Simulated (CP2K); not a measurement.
# NEXAFS of carbon dioxide from linear-response TDDFT, part 2 of 2

Where do the core excitations of carbon dioxide lie (O K edge), and which settings decide that? Measured (photoion yield, calibrated to He-like N K-epsilon, reported in A new benchmark of soft X-ray transition energies of Ne, CO2, and SF6: paving a pathway towards ppm accuracy, pmc:8888507, 2022): O 1s → π* at 535.334 eV.

CP2K 2026.2; core excitations of carbon dioxide by linear-response TDDFT with core-valence separation.

So far. Step 5 (Another functional, O K edge): Against PBEh(45%) in aug-cc-pVTZ, the leading line moves by +2.51 eV, to 533.06 eV; the strength of O1's goes from 0.0724 to 0.0770. Step 6 (Another functional, O K edge): For O1 the rule picks another line of the list in the two runs, so no shift is given.

### Step 7. Another functional, O K edge

Level of this step: core excitations by linear-response TDDFT with core-valence separation, all-electron GAPW, PBE0 (CP2K).

Changed: functional from PBEh(45%) to PBE0.

Input file run.inp:

```
&GLOBAL
  PROJECT mol
  RUN_TYPE ENERGY
  PRINT_LEVEL LOW
&END GLOBAL
&FORCE_EVAL
  &DFT
    BASIS_SET_FILE_NAME EMSL_BASIS_SETS
    POTENTIAL_FILE_NAME POTENTIAL
    AUTO_BASIS RI_XAS MEDIUM
    CHARGE 0
    &MGRID
      CUTOFF 300
      REL_CUTOFF 50
      NGRIDS 5
    &END MGRID
    &QS
      METHOD GAPW
    &END QS
    &POISSON
      PERIODIC NONE
      PSOLVER WAVELET
    &END POISSON
    &SCF
      SCF_GUESS ATOMIC
      EPS_SCF 1.0E-07
      MAX_SCF 60
    &END SCF
    &XC
      &XC_FUNCTIONAL
        &HYB_GGA_XC_PBEH
        &END HYB_GGA_XC_PBEH
      &END XC_FUNCTIONAL
      &HF
        FRACTION 0.25
        &MEMORY
          MAX_MEMORY 3600
        &END MEMORY
      &END HF
    &END XC
    &XAS_TDP
      &DONOR_STATES
        DEFINE_EXCITED BY_INDEX
        ATOM_LIST 1
        STATE_TYPES 1s
        N_SEARCH 3
        LOCALIZE
      &END DONOR_STATES
      TAMM_DANCOFF T
      N_EXCITED 30
      GRID O 150 200
      &KERNEL
        RI_REGION 3
        &XC_FUNCTIONAL
          &HYB_GGA_XC_PBEH
          &END HYB_GGA_XC_PBEH
        &END XC_FUNCTIONAL
        &EXACT_EXCHANGE
          FRACTION 0.25
        &END EXACT_EXCHANGE
      &END KERNEL
    &END XAS_TDP
    &LOCALIZE
    &END LOCALIZE
  &END DFT
  &SUBSYS
    &CELL
      ABC 11 11 11
      PERIODIC NONE
    &END CELL
    &TOPOLOGY
      &CENTER_COORDINATES
      &END CENTER_COORDINATES
    &END TOPOLOGY
    &COORD
      O    -1.175469    0.090756    0.000000
      C    -0.000000    0.000005   -0.000000
      O     1.175469   -0.090761    0.000000
    &END COORD
    &KIND O
      BASIS_SET aug-cc-pVTZ
      POTENTIAL ALL
    &END KIND
    &KIND C
      BASIS_SET aug-cc-pVTZ
      POTENTIAL ALL
    &END KIND
  &END SUBSYS
&END FORCE_EVAL
```

The run is started by

```
$ OMP_NUM_THREADS=2 cp2k.psmp -i run.inp -o run.out
```

Numbers of over 12 decimals in the logs are rounded to 6 here.

What it wrote:

```text
 [... SCF ...]
 Total energy:                                              -188.457865
 [...]
  # Start of calculations for donor state of type 1s for atom   1 of kind O
    The following localized MO(s) have been associated with the donor state(s)
    based on the overlap with the components of a minimal STO basis:
                                             Spin   MO index     overlap(sum)
                                                1          1          1.00138
    The next best overlap for spin 1 is 0.00000 for MO with index    1
    Mulliken population analysis retricted to the associated MO(s) yields:
                                                  Spin  MO index     charge
                                                     1         1      1.002
    Calculations done:
    First singlet XAS excitation energy (eV):                522.536814
  !===========================================================================!
  !     End of TDDFPT driven X-rays absorption spectroscopy calculations      !
  !===========================================================================!
 ENERGY| Total FORCE_EVAL ( QS ) energy [hartree]           -188.457865
```

Elapsed: 31 s, on 2 threads of Arm Neoverse V1, shared host; peak memory 1.4 GiB.

Against PBEh(45%) in aug-cc-pVTZ, the leading line moves by -8.01 eV, to 522.54 eV; the strength of O1's goes from 0.0724 to 0.0597. The next line of O1 over the strength cut lies 0.59 eV higher, against 1.29.

### Step 8. Another basis, O K edge

Changed: basis from aug-cc-pVTZ to aug-cc-pVDZ.

Input file run.inp:

```
&GLOBAL
  PROJECT mol
  RUN_TYPE ENERGY
  PRINT_LEVEL LOW
&END GLOBAL
&FORCE_EVAL
  &DFT
    BASIS_SET_FILE_NAME EMSL_BASIS_SETS
    POTENTIAL_FILE_NAME POTENTIAL
    AUTO_BASIS RI_XAS MEDIUM
    CHARGE 0
    &MGRID
      CUTOFF 300
      REL_CUTOFF 50
      NGRIDS 5
    &END MGRID
    &QS
      METHOD GAPW
    &END QS
    &POISSON
      PERIODIC NONE
      PSOLVER WAVELET
    &END POISSON
    &SCF
      SCF_GUESS ATOMIC
      EPS_SCF 1.0E-07
      MAX_SCF 60
    &END SCF
    &XC
      &XC_FUNCTIONAL
        &HYB_GGA_XC_PBEH
          _BETA 0.45
        &END HYB_GGA_XC_PBEH
      &END XC_FUNCTIONAL
      &HF
        FRACTION 0.45
        &MEMORY
          MAX_MEMORY 3600
        &END MEMORY
      &END HF
    &END XC
    &XAS_TDP
      &DONOR_STATES
        DEFINE_EXCITED BY_INDEX
        ATOM_LIST 1
        STATE_TYPES 1s
        N_SEARCH 3
        LOCALIZE
      &END DONOR_STATES
      TAMM_DANCOFF T
      N_EXCITED 30
      GRID O 150 200
      &KERNEL
        RI_REGION 3
        &XC_FUNCTIONAL
          &HYB_GGA_XC_PBEH
            _BETA 0.45
          &END HYB_GGA_XC_PBEH
        &END XC_FUNCTIONAL
        &EXACT_EXCHANGE
          FRACTION 0.45
        &END EXACT_EXCHANGE
      &END KERNEL
    &END XAS_TDP
    &LOCALIZE
    &END LOCALIZE
  &END DFT
  &SUBSYS
    &CELL
      ABC 11 11 11
      PERIODIC NONE
    &END CELL
    &TOPOLOGY
      &CENTER_COORDINATES
      &END CENTER_COORDINATES
    &END TOPOLOGY
    &COORD
      O    -1.175469    0.090756    0.000000
      C    -0.000000    0.000005   -0.000000
      O     1.175469   -0.090761    0.000000
    &END COORD
    &KIND O
      BASIS_SET aug-cc-pVDZ
      POTENTIAL ALL
    &END KIND
    &KIND C
      BASIS_SET aug-cc-pVDZ
      POTENTIAL ALL
    &END KIND
  &END SUBSYS
&END FORCE_EVAL
```

What it wrote:

```text
 [... SCF ...]
 Total energy:                                              -188.406312
 [...]
  # Start of calculations for donor state of type 1s for atom   1 of kind O
    The following localized MO(s) have been associated with the donor state(s)
    based on the overlap with the components of a minimal STO basis:
                                             Spin   MO index     overlap(sum)
                                                1          1          0.99763
    The next best overlap for spin 1 is 0.00000 for MO with index    1
    Mulliken population analysis retricted to the associated MO(s) yields:
                                                  Spin  MO index     charge
                                                     1         1      0.998
    Calculations done:
    First singlet XAS excitation energy (eV):                530.914112
  !===========================================================================!
  !     End of TDDFPT driven X-rays absorption spectroscopy calculations      !
  !===========================================================================!
 ENERGY| Total FORCE_EVAL ( QS ) energy [hartree]           -188.406312
```

Elapsed: 20 s, on 2 threads; peak memory 1 GiB; 34 s of CPU time.

Against PBEh(45%) in aug-cc-pVTZ, the leading line moves by +0.36 eV, to 530.91 eV.

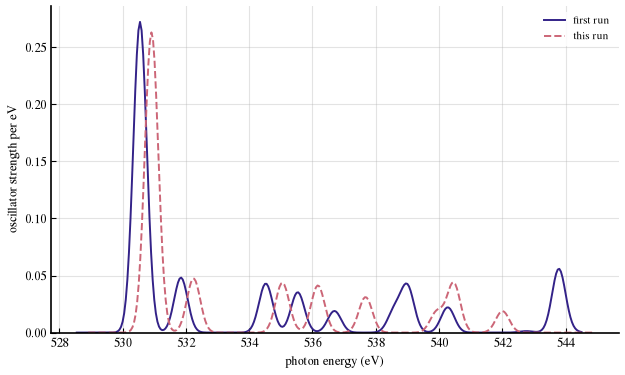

This run beside the first.

### Step 9. Another basis, O K edge

Changed: basis from aug-cc-pVTZ to pc-2.

Input file run.inp:

```
&GLOBAL
  PROJECT mol
  RUN_TYPE ENERGY
  PRINT_LEVEL LOW
&END GLOBAL
&FORCE_EVAL
  &DFT
    BASIS_SET_FILE_NAME EMSL_BASIS_SETS
    POTENTIAL_FILE_NAME POTENTIAL
    AUTO_BASIS RI_XAS MEDIUM
    CHARGE 0
    &MGRID
      CUTOFF 300
      REL_CUTOFF 50
      NGRIDS 5
    &END MGRID
    &QS
      METHOD GAPW
    &END QS
    &POISSON
      PERIODIC NONE
      PSOLVER WAVELET
    &END POISSON
    &SCF
      SCF_GUESS ATOMIC
      EPS_SCF 1.0E-07
      MAX_SCF 60
    &END SCF
    &XC
      &XC_FUNCTIONAL
        &HYB_GGA_XC_PBEH
          _BETA 0.45
        &END HYB_GGA_XC_PBEH
      &END XC_FUNCTIONAL
      &HF
        FRACTION 0.45
        &MEMORY
          MAX_MEMORY 3600
        &END MEMORY
      &END HF
    &END XC
    &XAS_TDP
      &DONOR_STATES
        DEFINE_EXCITED BY_INDEX
        ATOM_LIST 1
        STATE_TYPES 1s
        N_SEARCH 3
        LOCALIZE
      &END DONOR_STATES
      TAMM_DANCOFF T
      N_EXCITED 30
      GRID O 150 200
      &KERNEL
        RI_REGION 3
        &XC_FUNCTIONAL
          &HYB_GGA_XC_PBEH
            _BETA 0.45
          &END HYB_GGA_XC_PBEH
        &END XC_FUNCTIONAL
        &EXACT_EXCHANGE
          FRACTION 0.45
        &END EXACT_EXCHANGE
      &END KERNEL
    &END XAS_TDP
    &LOCALIZE
    &END LOCALIZE
  &END DFT
  &SUBSYS
    &CELL
      ABC 11 11 11
      PERIODIC NONE
    &END CELL
    &TOPOLOGY
      &CENTER_COORDINATES
      &END CENTER_COORDINATES
    &END TOPOLOGY
    &COORD
      O    -1.175469    0.090756    0.000000
      C    -0.000000    0.000005   -0.000000
      O     1.175469   -0.090761    0.000000
    &END COORD
    &KIND O
      BASIS_SET pc-2
      POTENTIAL ALL
    &END KIND
    &KIND C
      BASIS_SET pc-2
      POTENTIAL ALL
    &END KIND
  &END SUBSYS
&END FORCE_EVAL
```

What it wrote:

```text
 [... SCF ...]
 Total energy:                                              -188.456079
 [...]
  # Start of calculations for donor state of type 1s for atom   1 of kind O
    The following localized MO(s) have been associated with the donor state(s)
    based on the overlap with the components of a minimal STO basis:
                                             Spin   MO index     overlap(sum)
                                                1          1          0.99903
    The next best overlap for spin 1 is 0.00000 for MO with index    1
    Mulliken population analysis retricted to the associated MO(s) yields:
                                                  Spin  MO index     charge
                                                     1         1      0.999
    Calculations done:
    First singlet XAS excitation energy (eV):                530.376635
  !===========================================================================!
  !     End of TDDFPT driven X-rays absorption spectroscopy calculations      !
  !===========================================================================!
 ENERGY| Total FORCE_EVAL ( QS ) energy [hartree]           -188.456079
```

The job ended after 20 s (2 threads; peak memory 1.1 GiB).

Against PBEh(45%) in aug-cc-pVTZ, the leading line moves by -0.17 eV, to 530.38 eV. The next line of O1 over the strength cut lies 1.68 eV higher, against 1.29.

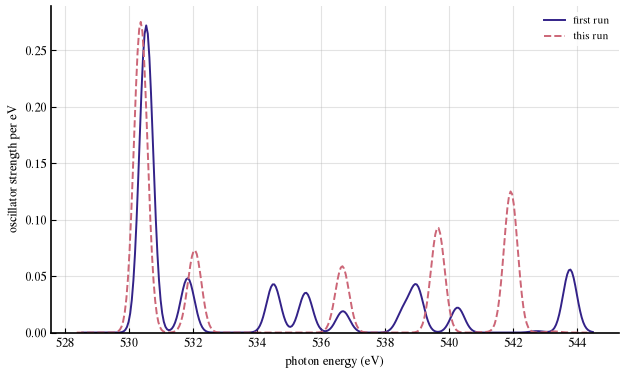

This run beside the first.

### Step 10. Full TDDFT, O K edge

Changed: the Tamm–Dancoff approximation dropped. The orbitals of the earlier run with this functional and basis are copied in, so most of the SCF is skipped.

Input file run.inp:

```
&GLOBAL
  PROJECT mol
  RUN_TYPE ENERGY
  PRINT_LEVEL LOW
&END GLOBAL
&FORCE_EVAL
  &DFT
    BASIS_SET_FILE_NAME EMSL_BASIS_SETS
    POTENTIAL_FILE_NAME POTENTIAL
    AUTO_BASIS RI_XAS MEDIUM
    CHARGE 0
    &MGRID
      CUTOFF 300
      REL_CUTOFF 50
      NGRIDS 5
    &END MGRID
    &QS
      METHOD GAPW
    &END QS
    &POISSON
      PERIODIC NONE
      PSOLVER WAVELET
    &END POISSON
    &SCF
      SCF_GUESS RESTART
      EPS_SCF 1.0E-07
      MAX_SCF 60
    &END SCF
    &XC
      &XC_FUNCTIONAL
        &HYB_GGA_XC_PBEH
          _BETA 0.45
        &END HYB_GGA_XC_PBEH
      &END XC_FUNCTIONAL
      &HF
        FRACTION 0.45
        &MEMORY
          MAX_MEMORY 3600
        &END MEMORY
      &END HF
    &END XC
    &XAS_TDP
      &DONOR_STATES
        DEFINE_EXCITED BY_INDEX
        ATOM_LIST 1
        STATE_TYPES 1s
        N_SEARCH 3
        LOCALIZE
      &END DONOR_STATES
      TAMM_DANCOFF F
      N_EXCITED 30
      GRID O 150 200
      &KERNEL
        RI_REGION 3
        &XC_FUNCTIONAL
          &HYB_GGA_XC_PBEH
            _BETA 0.45
          &END HYB_GGA_XC_PBEH
        &END XC_FUNCTIONAL
        &EXACT_EXCHANGE
          FRACTION 0.45
        &END EXACT_EXCHANGE
      &END KERNEL
    &END XAS_TDP
    &LOCALIZE
    &END LOCALIZE
  &END DFT
  &SUBSYS
    &CELL
      ABC 11 11 11
      PERIODIC NONE
    &END CELL
    &TOPOLOGY
      &CENTER_COORDINATES
      &END CENTER_COORDINATES
    &END TOPOLOGY
    &COORD
      O    -1.175469    0.090756    0.000000
      C    -0.000000    0.000005   -0.000000
      O     1.175469   -0.090761    0.000000
    &END COORD
    &KIND O
      BASIS_SET aug-cc-pVTZ
      POTENTIAL ALL
    &END KIND
    &KIND C
      BASIS_SET aug-cc-pVTZ
      POTENTIAL ALL
    &END KIND
  &END SUBSYS
&END FORCE_EVAL
```

What it wrote:

```text
 [... SCF ...]
 Total energy:                                              -188.450325
 [...]
  # Start of calculations for donor state of type 1s for atom   1 of kind O
    The following localized MO(s) have been associated with the donor state(s)
    based on the overlap with the components of a minimal STO basis:
                                             Spin   MO index     overlap(sum)
                                                1          1          1.00070
    The next best overlap for spin 1 is 0.00000 for MO with index    1
    Mulliken population analysis retricted to the associated MO(s) yields:
                                                  Spin  MO index     charge
                                                     1         1      1.001
    Calculations done:
    First singlet XAS excitation energy (eV):                530.548091
  !===========================================================================!
  !     End of TDDFPT driven X-rays absorption spectroscopy calculations      !
  !===========================================================================!
 ENERGY| Total FORCE_EVAL ( QS ) energy [hartree]           -188.450325
```

Wall time 13 s (2 threads); peak memory 1.4 GiB; 22 s of CPU time.

Against PBEh(45%) in aug-cc-pVTZ, the leading lines stay where they were.

### Step 11. The O K edge level by level

| level | exact exchange (%) | O1 (eV) |
| --- | --- | --- |
| PBE | 0 | 512.35* |
| PBE0 | 25 | 522.54 |
| PBEh(45%) | 45 | 530.55 |
| BHandHLYP | 50 | 533.06 |
| PBEh(45%) + GW2X | 45 | 533.85 |

Leading lines; a star marks one with a weaker line over the strength cut below it.

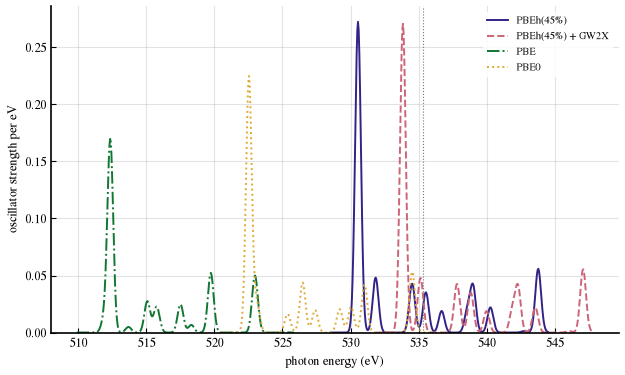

The spectrum at four of the levels; dotted lines mark the measured values.

### Step 12. Against the measurement, O K edge

Computed minus measured (eV); the lines are matched by atom and order, which is our assignment:

| level | O 1s → π*, 535.334 eV |
| --- | --- |
| PBE | -22.98 |
| PBE0 | -12.79 |
| PBEh(45%) | -4.78 |
| BHandHLYP | -2.27 |
| PBEh(45%) + GW2X | -1.48 |
| PBEh(45%), aug-cc-pVDZ | -4.42 |
| PBEh(45%), pc-2 | -4.95 |
| PBEh(45%), full TDDFT | -4.78 |

### Step 13. Summary of results

| Item | Value |
| --- | --- |
| O 1s ionisation energy, PBEh(45%) + GW2X | O1 538.50 eV |
| O K edge, leading lines, PBEh(45%) + GW2X | O1 533.85 eV |

**Reading.** Against the measurement, PBEh(45%) + GW2X comes nearest (1.48 eV off). One molecule doesn't rank the functionals. Lines are vertical, at one geometry, with no vibrational structure. GW2X ionisation energies and lines can be off by 1 to 2 eV either way, and a good line position may hide errors that cancel. These values hold no scalar relativity, about 0.4 eV for O 1s. Rydberg lines, and the discretised continuum above threshold, depend on the basis and the box.

[Banner, clock and machine lines of the logs are left out without a mark of their own.]

[Logs are printed without paths, hosts, clocks, repeated set-up lines and the standing remarks that a program may print on its own settings, such as how far it seeks lower states.]

[Hosts, paths, dates, database ids (printed as entryN), source tags and the programs' standing remarks are cut or masked in the printed files.]
